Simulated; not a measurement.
# The band structure of InPd

InPd, cubic, space group Pm3̄m (No. 221); a = 3.272 Å. The bands below were computed with PBEsol (a plane-wave cutoff of 420 eV and 12 × 12 × 12 k-points). Zero is the Fermi level.

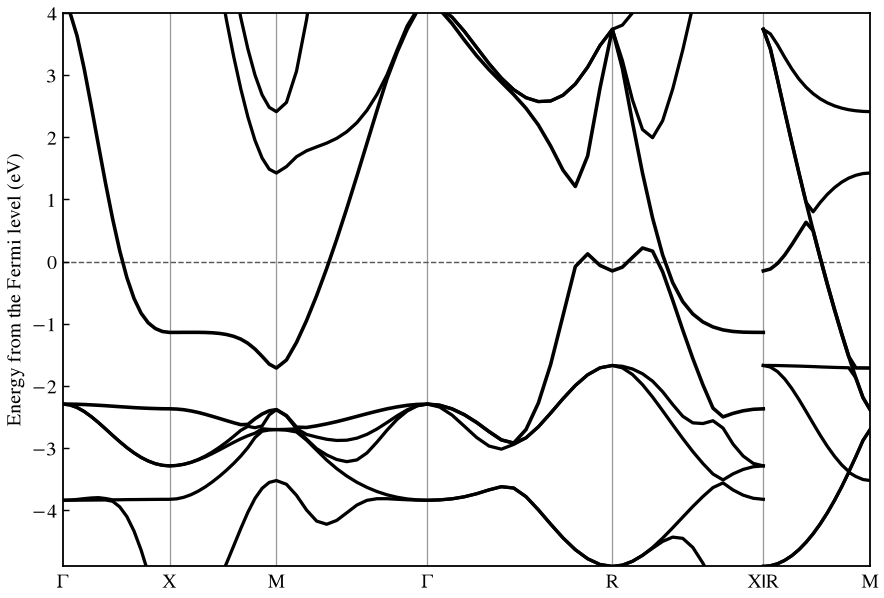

Two bands cross the Fermi level on these lines, so there is no gap. The lowest of them runs from −2.92 eV between Γ and R (about 47 % of the way from Γ) to 0.63 eV between R and M (about 40 % of the way from R). Another, higher up, runs from −1.71 eV at M to 4.15 eV at Γ. No spin–orbit coupling is included, which for In changes the bands noticeably.

Cost of the run (SCF, bands and DOS, PBEsol, InPd, 2 atoms, k-mesh 12×12×12, cutoff 420 eV, dense mesh 20×20×20): 3.5 s of wall time on 4 threads of AMD EPYC 9B14 (Zen 4), shared host.
